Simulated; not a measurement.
# How the atoms sit in GaFe₃

GaFe₃, cubic, space group Pm3̄m (No. 221), with a = 3.642 Å. Cell and atoms were relaxed with r²SCAN.

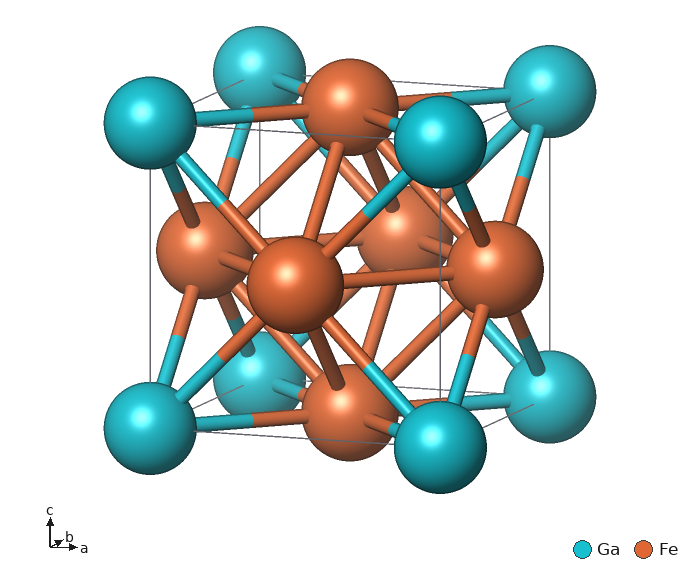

The frame is the conventional cell.

Around each Ga lie twelve Fe, at the corners of a regular cuboctahedron, 2.58 Å away. Each Fe has eight Fe and four Ga neighbours, 2.58 Å away, at the corners of a regular cuboctahedron.

The conventional cell holds 1 formula unit in 48.3 Å³, which makes a density of 8.15 g/cm³. The structure is taken as given: this run doesn't tell whether it is the form that the compound takes at room conditions.

Measured cost: 32 s on 4 threads of Intel Xeon Platinum 8375C at 2.90GHz (Ice Lake), shared host (cell relaxation, r2SCAN, spin-polarised, GaFe3, 4 atoms, k-mesh 11×11×11, cutoff 500 eV).
